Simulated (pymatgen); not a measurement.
# Which cubic lattice, and how large?

The plot shows the powder lines of a cubic crystal, for neutrons of 2.0775 Å. The first six lines stand at 2θ = 25.13°, 35.84°, 44.28°, 51.59°, 58.22° and 64.41°. What is the lattice, and how long is the edge of its cell?

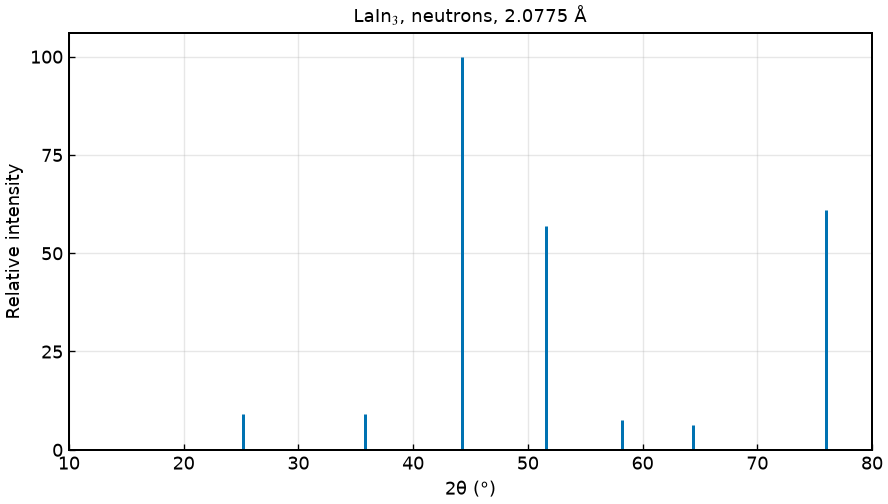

**Answer.**

For a cubic cell sin² θ = λ²(h² + k² + l²)/(4a²), so the values of sin² θ stand to each other as sums of three squares. Divided by the first they are whole numbers already:

| 2θ (°) | sin² θ | ratio to the first | whole number | hkl | a (Å) |
| --- | --- | --- | --- | --- | --- |
| 25.13 | 0.04733 | 1.000 | 1 | 100 | 4.775 |
| 35.84 | 0.09467 | 2.000 | 2 | 110 | 4.774 |
| 44.28 | 0.14203 | 3.001 | 3 | 111 | 4.774 |
| 51.59 | 0.18936 | 4.001 | 4 | 200 | 4.774 |
| 58.22 | 0.23667 | 5.001 | 5 | 210 | 4.774 |
| 64.41 | 0.28404 | 6.002 | 6 | 211 | 4.774 |

The sums are 1, 2, 3, 4, 5, 6. Lines such as (100), which mixes even and odd indices and has an odd sum, rule out both face and body centring, so the lattice is primitive. Each line then gives a = λ√(h² + k² + l²)/(2 sin θ); the mean is 4.774 Å. The pattern is a simulation for LaIn₃, whose cell in it measures 4.774 Å. Lines under 0.5 % of the strongest are left out.

Cost of the run (pymatgen, neutron powder pattern, LaIn3): 1.2 s of wall time on 1 thread of Arm Neoverse V2, shared host.
